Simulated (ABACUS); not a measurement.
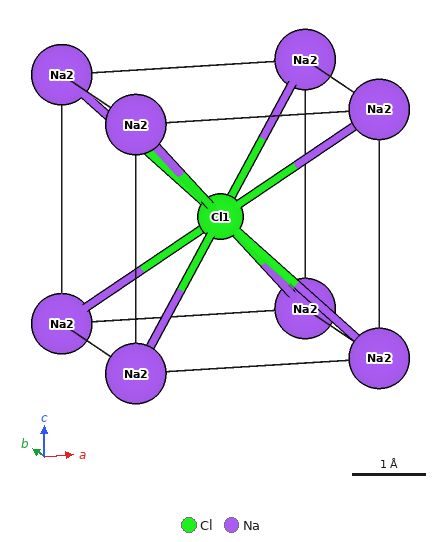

**Figure 1.** The structure as given in the input (ball-and-stick view of the cell of the calculation, seen slightly off an axis; atoms are numbered from 1 in the order of the input). Near neighbours in the crystal (not all of them lie inside the picture): Cl has 8 Na at 3.03 Å; Na has 8 Cl at 3.03 Å.

Band-structure run of NaCl

NaCl (2 atoms in the cell), computed with Kohn-Sham DFT of a periodic cell, r2SCAN, SG15 ONCV 1.2 PBE, no spin polarisation (ABACUS 3.10.1).

The structure derives from a Materials Project entry. It belongs to a series of runs on one base structure; here: bands on the converged density.

**The input**
```
INPUT_PARAMETERS
suffix              NaCl
calculation         nscf
basis_type          pw
pseudo_dir          ./
symmetry            -1
dft_functional      MGGA_X_R2SCAN+MGGA_C_R2SCAN
ecutwfc             103.0
pseudo_rcut         10
nspin               1
nbands              18
ks_solver           dav
smearing_method     fd
smearing_sigma      0.00367493
scf_thr             1e-08
scf_nmax            100
mixing_type         broyden
mixing_beta         0.7
mixing_tau          1
init_chg            file
pw_diag_thr         1e-07
out_band            1
kpar                4
```

**File STRU**
```
ATOMIC_SPECIES
Cl 35.4500 Cl_ONCV_PBE-1.2.upf
Na 22.9898 Na_ONCV_PBE-1.2.upf

LATTICE_CONSTANT
1.8897261246

LATTICE_VECTORS
3.5021900000 0.0000000000 0.0000000000
0.0000000000 3.5021900000 0.0000000000
0.0000000000 0.0000000000 3.5021900000

ATOMIC_POSITIONS
Direct

Cl
0.0
1
0.5000000000 0.5000000000 0.5000000000 1 1 1

Na
0.0
1
0.0000000000 0.0000000000 0.0000000000 1 1 1
```

**File KPT**
```
K_POINTS
8
Line
0.00000000 0.00000000 0.00000000 10 // G
0.00000000 0.50000000 0.00000000 10 // X
0.50000000 0.50000000 0.00000000 10 // M
0.00000000 0.00000000 0.00000000 10 // G
0.50000000 0.50000000 0.50000000 10 // R
0.00000000 0.50000000 0.00000000 1 // X
0.50000000 0.50000000 0.00000000 10 // M
0.50000000 0.50000000 0.50000000 1 // R
```

Machine: 4 threads of Intel Xeon (Sapphire Rapids), 16 GiB of memory available, shared host.

Command:
```bash
OMP_NUM_THREADS=1 mpirun -np 4 abacus > log
```

**Output**
```
ABACUS v3.10.1

               Atomic-orbital Based Ab-initio Computation at UStc

 ------------------------------------------------------------------------------------

 READING GENERAL INFORMATION
                           global_out_dir = OUT.NaCl/
                           global_in_card = INPUT
                               pseudo_dir = ./
                              orbital_dir =
                                    DSIZE = 4
                                    GSIZE = 1

 READING UNITCELL INFORMATION
                                    ntype = 2
                  lattice constant (Bohr) = 1.88973
              lattice constant (Angstrom) = 1

 READING ATOM TYPE 1
                               atom label = Cl
                      L=0, number of zeta = 1
                      L=1, number of zeta = 1
                      L=2, number of zeta = 1
             number of atom for this type = 1

 READING ATOM TYPE 2
                               atom label = Na
                      L=0, number of zeta = 1
                      L=1, number of zeta = 1
                      L=2, number of zeta = 1
             number of atom for this type = 1

                        TOTAL ATOM NUMBER = 2
DIRECT COORDINATES
    atom                   x                   y                   z     mag                  vx                  vy                  vz
taud_Cl1            0.5000000000        0.5000000000        0.5000000000  0.0000        0.0000000000        0.0000000000        0.0000000000
taud_Na1            0.0000000000        0.0000000000        0.0000000000  0.0000        0.0000000000        0.0000000000        0.0000000000

                          Volume (Bohr^3) = 289.878
                             Volume (A^3) = 42.9555

 Lattice vectors: (Cartesian coordinate: in unit of a_0)
             +3.50219                  +0                  +0
                   +0            +3.50219                  +0
                   +0                  +0            +3.50219
 Reciprocal vectors: (Cartesian coordinate: in unit of 2 pi/a_0)
            +0.285536                  -0                  +0
                   -0           +0.285536                  -0
                   +0                  -0           +0.285536
 The esolver type has been set to : ksdft_pw

                PAO radial cut off (Bohr) = 10

 Read in pseudopotential file is Cl_ONCV_PBE-1.2.upf
                     pseudopotential type = NC
          exchange-correlation functional = PBE
                 nonlocal core correction = 0
                        valence electrons = 7
                                     lmax = 1
                           number of zeta = 0
                     number of projectors = 4
                           L of projector = 0
                           L of projector = 0
                           L of projector = 1
                           L of projector = 1
 XC functional updated to : MGGA_X_R2SCAN+MGGA_C_R2SCAN
          exchange-correlation functional = MGGA_X_R2SCAN+MGGA_C_R2SCAN
                PAO radial cut off (Bohr) = 10

 Read in pseudopotential file is Na_ONCV_PBE-1.2.upf
                     pseudopotential type = NC
          exchange-correlation functional = PBE
                 nonlocal core correction = 0
                        valence electrons = 9
                                     lmax = 1
                           number of zeta = 0
                     number of projectors = 4
                           L of projector = 0
                           L of projector = 0
                           L of projector = 1
                           L of projector = 1
 XC functional updated to : MGGA_X_R2SCAN+MGGA_C_R2SCAN
          exchange-correlation functional = MGGA_X_R2SCAN+MGGA_C_R2SCAN
     initial pseudo atomic orbital number = 0

 SETUP THE ELECTRONS NUMBER
            electron number of element Cl = 7
      total electron number of element Cl = 7
            electron number of element Na = 9
      total electron number of element Na = 9
            AUTOSET number of electrons:  = 16
                           occupied bands = 8
                                   NBANDS = 18
                                   NLOCAL = 18

%%%%%%%%%%%%%%%%%%%%%%%%%%%%%%%%%%%%%%%%%%%%%%%%%%%%%%%%%%%%%%%%%%%%%%%%%%%%%%%%%%%%%%%%%%%%%%%%%%%%%%%%%%
 Warning: the number of valence electrons in pseudopotential > 1 for Na: [Ne] 3s1
 Pseudopotentials with additional electrons can yield (more) accurate outcomes, but may be less efficient.
 If you're confident that your chosen pseudopotential is appropriate, you can safely ignore this warning.
%%%%%%%%%%%%%%%%%%%%%%%%%%%%%%%%%%%%%%%%%%%%%%%%%%%%%%%%%%%%%%%%%%%%%%%%%%%%%%%%%%%%%%%%%%%%%%%%%%%%%%%%%%

 SETUP THE PLANE WAVE BASIS
 energy cutoff for charge/potential (unit:Ry) = 412
            fft grid for charge/potential = [ 45, 45, 45 ]
                        fft grid division = [ 1, 1, 1 ]
        big fft grid for charge/potential = [ 45, 45, 45 ]
                                     nbxx = 91125
                                     nrxx = 91125

 SETUP PLANE WAVES FOR CHARGE/POTENTIAL
                    number of plane waves = 40843
                         number of sticks = 1441

 PARALLEL PW FOR CHARGE/POTENTIAL
     PROC   COLUMNS(POT)             PW
        1           1441          40843
 --------------- sum -------------------
        1           1441          40843
                            number of |g| = 383
                                  max |g| = 37.2595
                                  min |g| = 0

----------- Double Check Mixing Parameters Begin ------------
mixing_type: broyden
mixing_beta: 0.7
mixing_gg0: 1
mixing_gg0_min: 0.1
mixing_ndim: 8
----------- Double Check Mixing Parameters End ------------

 SETUP K-POINTS
                                    nspin = 1
                                   nkstot = 62
K-POINTS DIRECT COORDINATES
 KPOINTS    DIRECT_X    DIRECT_Y    DIRECT_Z  WEIGHT
       1  0.00000000  0.00000000  0.00000000  1.0000
       2  0.00000000  0.05000000  0.00000000  1.0000
       3  0.00000000  0.10000000  0.00000000  1.0000
       4  0.00000000  0.15000000  0.00000000  1.0000
       5  0.00000000  0.20000000  0.00000000  1.0000
       6  0.00000000  0.25000000  0.00000000  1.0000
       7  0.00000000  0.30000000  0.00000000  1.0000
       8  0.00000000  0.35000000  0.00000000  1.0000
       9  0.00000000  0.40000000  0.00000000  1.0000
      10  0.00000000  0.45000000  0.00000000  1.0000
      11  0.00000000  0.50000000  0.00000000  1.0000
      12  0.05000000  0.50000000  0.00000000  1.0000
      13  0.10000000  0.50000000  0.00000000  1.0000
      14  0.15000000  0.50000000  0.00000000  1.0000
      15  0.20000000  0.50000000  0.00000000  1.0000
      16  0.25000000  0.50000000  0.00000000  1.0000
      17  0.30000000  0.50000000  0.00000000  1.0000
      18  0.35000000  0.50000000  0.00000000  1.0000
      19  0.40000000  0.50000000  0.00000000  1.0000
      20  0.45000000  0.50000000  0.00000000  1.0000
      21  0.50000000  0.50000000  0.00000000  1.0000
      22  0.45000000  0.45000000  0.00000000  1.0000
      23  0.40000000  0.40000000  0.00000000  1.0000
      24  0.35000000  0.35000000  0.00000000  1.0000
      25  0.30000000  0.30000000  0.00000000  1.0000
      26  0.25000000  0.25000000  0.00000000  1.0000
      27  0.20000000  0.20000000  0.00000000  1.0000
      28  0.15000000  0.15000000  0.00000000  1.0000
      29  0.10000000  0.10000000  0.00000000  1.0000
      30  0.05000000  0.05000000  0.00000000  1.0000
[... 32 further k points ...]

           k-point number in this process = 16
       minimum distributed K point number = 15

[... K-POINTS CARTESIAN COORDINATES: 16 rows ...]

[... K-POINTS DIRECT COORDINATES: 16 rows ...]

 SETUP PLANE WAVES FOR WAVE FUNCTIONS
     energy cutoff for wavefunc (unit:Ry) = 103
              fft grid for wave functions = [ 45, 45, 45 ]
                    number of plane waves = 6031
                         number of sticks = 401

 PARALLEL PW FOR WAVE FUNCTIONS
     PROC   COLUMNS(POT)             PW
        1            401           6031
 --------------- sum -------------------
        1            401           6031

 SETUP NONLOCAL PSEUDOPOTENTIALS IN PLANE WAVE BASIS
 Cl non-local projectors:
 projector 1 L=0
 projector 2 L=0
 projector 3 L=1
 projector 4 L=1
 Na non-local projectors:
 projector 1 L=0
 projector 2 L=0
 projector 3 L=1
 projector 4 L=1
      TOTAL NUMBER OF NONLOCAL PROJECTORS = 16

 Init Non-Local PseudoPotential table :
 Init Non-Local-Pseudopotential done.

                                     npwx = 5137

 -------------------------------------------
 NONSELF-CONSISTENT
 -------------------------------------------
                                 init_chg = file
 try to read charge from file
 Read in the charge density: OUT.NaCl//NaCl-CHARGE-DENSITY.restart
 try to read kinetic energy density from file
 Read in the kinetic energy density: OUT.NaCl//NaCl-TAU-DENSITY.restart

 PW ALGORITHM --------------- ION=   1  ELEC=   1--------------------------------

 k(1/62) Iter steps (avg)=15 threshold=1e-07
 k(2/62) Iter steps (avg)=19 threshold=1e-07
 k(3/62) Iter steps (avg)=17 threshold=1e-07
 k(4/62) Iter steps (avg)=16 threshold=1e-07
 k(5/62) Iter steps (avg)=17 threshold=1e-07
 k(6/62) Iter steps (avg)=16 threshold=1e-07
 k(7/62) Iter steps (avg)=15 threshold=1e-07
 k(8/62) Iter steps (avg)=15 threshold=1e-07
 k(9/62) Iter steps (avg)=15 threshold=1e-07
 k(10/62) Iter steps (avg)=16 threshold=1e-07
 k(11/62) Iter steps (avg)=21 threshold=1e-07
 k(12/62) Iter steps (avg)=19 threshold=1e-07
 k(13/62) Iter steps (avg)=23 threshold=1e-07
 k(14/62) Iter steps (avg)=19 threshold=1e-07
 k(15/62) Iter steps (avg)=23 threshold=1e-07
 k(16/62) Iter steps (avg)=20 threshold=1e-07
[... levels at 16 k points of this process ...]

 Density error is 0.00000000000
                          Error Threshold = 1.00000000000e-07
----------------------------------------------------------
     Energy           Rydberg                 eV
----------------------------------------------------------
 E_KohnSham     -115.7606928842      -1575.0050276537
 E_KS(sigma->0) -115.7606928842      -1575.0050276537
 E_Harris       -115.7606928842      -1575.0050276537
 E_band         -17.9144430775       -243.7385023513
 E_one_elec     -59.6072735900       -810.9985630685
 E_Hartree      33.5285440115        456.1792441999
 E_xc           -18.6816869340       -254.1773905551
 E_Ewald        -71.0002763717       -966.0083182301
 E_entropy(-TS) 0.0000000000         0.0000000000
 E_descf        0.0000000000         0.0000000000
 E_exx          0.0000000000         0.0000000000
 E_Fermi        0.3657129556         4.9757800282
----------------------------------------------------------

 charge density convergence is achieved
 final etot is -1575.0050277 eV
 EFERMI = 4.9757800282 eV

 STATE ENERGY(eV) AND OCCUPATIONS    NSPIN == 1
 1/16 kpoint (Cartesian) = 0.0000 0.0000 0.0000 (5137 pws)
       1       -50.4840      0.0322581
       2       -20.7144      0.0322581
       3       -20.7144      0.0322581
       4       -20.7144      0.0322581
       5       -11.9639      0.0322581
       6        1.58633      0.0322581
       7        1.58633      0.0322581
       8        1.58633      0.0322581
       9        6.84242    1.97318e-18
      10        11.4618    1.48429e-58
      11        11.4618    1.48429e-58
      12        19.1266        0.00000
      13        19.1266        0.00000
      14        19.1266        0.00000
      15        19.1352        0.00000
      16        19.1352        0.00000
      17        19.1352        0.00000
      18        22.7740        0.00000

 2/16 kpoint (Cartesian) = 0.0000 0.014277 0.0000 (5105 pws)
       1       -50.4839      0.0322581
       2       -20.7154      0.0322581
       3       -20.7144      0.0322581
       4       -20.7144      0.0322581
       5       -11.9558      0.0322581
       6        1.50084      0.0322581
       7        1.59191      0.0322581
       8        1.59191      0.0322581
       9        6.92147    4.06068e-19
      10        11.4905    8.35922e-59
      11        11.5220    4.45765e-59
      12        18.5143        0.00000
      13        18.5143        0.00000
      14        19.0300        0.00000
      15        19.1547        0.00000
      16        19.6990        0.00000
      17        19.6990        0.00000
      18        22.3421        0.00000

 3/16 kpoint (Cartesian) = 0.0000 0.028554 0.0000 (5097 pws)
       1       -50.4838      0.0322581
       2       -20.7181      0.0322581
       3       -20.7141      0.0322581
       4       -20.7141      0.0322581
       5       -11.9321      0.0322581
       6        1.26655      0.0322581
       7        1.60818      0.0322581
       8        1.60818      0.0322581
       9        7.13848    5.29206e-21
      10        11.5764    1.50156e-59
      11        11.6907    1.52668e-60
      12        17.8833        0.00000
      13        17.8833        0.00000
      14        18.7935        0.00000
      15        19.2124        0.00000
      16        20.1901        0.00000
      17        20.1901        0.00000
      18        21.4789        0.00000

 4/16 kpoint (Cartesian) = 0.0000 0.042830 0.0000 (5121 pws)
       1       -50.4837      0.0322581
       2       -20.7224      0.0322581
       3       -20.7137      0.0322581
       4       -20.7137      0.0322581
       5       -11.8947      0.0322581
       6       0.934283      0.0322581
       7        1.63374      0.0322581
       8        1.63374      0.0322581
       9        7.44954    1.05149e-23
      10        11.7185    8.75138e-61
      11        11.9303    1.26686e-62
      12        17.2687        0.00000
      13        17.2687        0.00000
      14        18.5334        0.00000
      15        19.3055        0.00000
      16        20.5356        0.00000
      17        20.5922        0.00000
      18        20.5922        0.00000

 5/16 kpoint (Cartesian) = 0.0000 0.057107 0.0000 (5137 pws)
       1       -50.4835      0.0322581
       2       -20.7277      0.0322581
       3       -20.7132      0.0322581
       4       -20.7132      0.0322581
       5       -11.8469      0.0322581
       6       0.557547      0.0322581
       7        1.66636      0.0322581
       8        1.66636      0.0322581
       9        7.81363    7.23349e-27
      10        11.9152    1.71241e-62
      11        12.1737    9.72511e-65
      12        16.6953        0.00000
      13        16.6953        0.00000
      14        18.3748        0.00000
      15        19.4295        0.00000
      16        19.6069        0.00000
      17        20.9120        0.00000
      18        20.9120        0.00000

 6/16 kpoint (Cartesian) = 0.0000 0.071384 0.0000 (5137 pws)
       1       -50.4833      0.0322581
       2       -20.7336      0.0322581
       3       -20.7127      0.0322581
       4       -20.7127      0.0322581
       5       -11.7927      0.0322581
       6       0.179699      0.0322581
       7        1.70306      0.0322581
       8        1.70306      0.0322581
       9        8.20390    2.94823e-30
      10        12.1633    1.19842e-64
      11        12.3349    3.87081e-66
      12        16.1820        0.00000
      13        16.1820        0.00000
      14        18.4324        0.00000
      15        18.7242        0.00000
      16        19.5769        0.00000
      17        21.1651        0.00000
      18        21.1651        0.00000

[... levels at 10 further k points ...]

 --------------------------------------------
 !FINAL_ETOT_IS -1575.005027653739 eV
 --------------------------------------------

 Output bands in file: OUT.NaCl/BANDS_1.dat
```

**Standard output**
```
ABACUS v3.10.1

               Atomic-orbital Based Ab-initio Computation at UStc

 dft_functional readin is: MGGA_X_R2SCAN+MGGA_C_R2SCAN
 dft_functional in pseudopot file is: PBE
 Please make sure this is what you need
 dft_functional readin is: MGGA_X_R2SCAN+MGGA_C_R2SCAN
 dft_functional in pseudopot file is: PBE
 Please make sure this is what you need

%%%%%%%%%%%%%%%%%%%%%%%%%%%%%%%%%%%%%%%%%%%%%%%%%%%%%%%%%%%%%%%%%%%%%%%%%%%%%%%%%%%%%%%%%%%%%%%%%%%%%%%%%
 Warning: the number of valence electrons in pseudopotential > 1 for Na: [Ne] 3s1
 Pseudopotentials with additional electrons can yield (more) accurate outcomes, but may be less efficient.
 If you're confident that your chosen pseudopotential is appropriate, you can safely ignore this warning.
%%%%%%%%%%%%%%%%%%%%%%%%%%%%%%%%%%%%%%%%%%%%%%%%%%%%%%%%%%%%%%%%%%%%%%%%%%%%%%%%%%%%%%%%%%%%%%%%%%%%%%%%%

 UNIFORM GRID DIM        : 45 * 45 * 45
 UNIFORM GRID DIM(BIG)   : 45 * 45 * 45
func,idMGGA_X_R2SCAN 497
func,idMGGA_C_R2SCAN 498
 ---------------------------------------------------------
 ---------------------------------------------------------
 SPIN    KPOINTS         PROCESSORS  THREADS
 1       62              4           4
 ---------------------------------------------------------
 Use plane wave basis
 ---------------------------------------------------------
 ELEMENT NATOM       XC
 Cl      1
 Na      1
 ---------------------------------------------------------
 Initial plane wave basis and FFT box
 ---------------------------------------------------------
 -------------------------------------------
 NONSELF-CONSISTENT :
 -------------------------------------------
 START CHARGE      : file
 ITER       ETOT/eV          EDIFF/eV         DRHO         DKIN     TIME/s
 DA1     -1.57500503e+03   0.00000000e+00   0.0000e+00   0.0000e+00  23.66
```

**Summary**

```tsv
quantity	value
outcome	converged
space group (tolerance 0.01 Å)	Pm-3m (221)
electrons treated	16
Fermi energy of the self-consistent step	4.458 eV
gap on the band path	4.75 eV
wall time	24 s (CPU time 96 s)
peak memory	0.44 GiB
```
